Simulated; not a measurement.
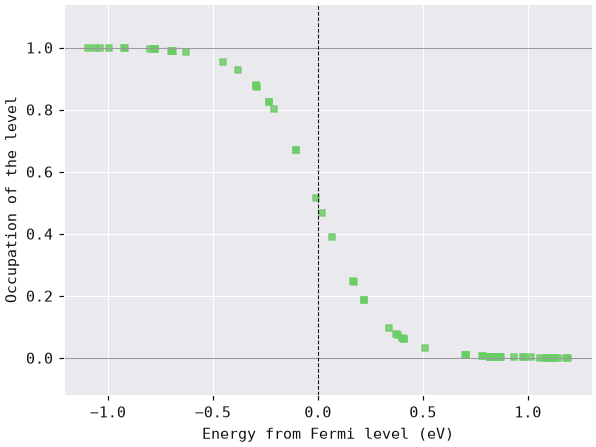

Occupations of the one-electron levels of the k mesh against their energy, from a run on TiB2, space group P6/mmm (No. 191), 3 atoms in the cell, with the program.

### Name the smearing function and its width.

Fermi-Dirac smearing with a width of 0.15 eV. The occupations stay between 0 and 1 and have long exponential tails; the slope at the Fermi level is 1/(4 × width).

Cost: the run behind this (3 atoms in its input) needed 1.9 s on one thread of Arm Neoverse V1. The host was shared, and the program was a development build.
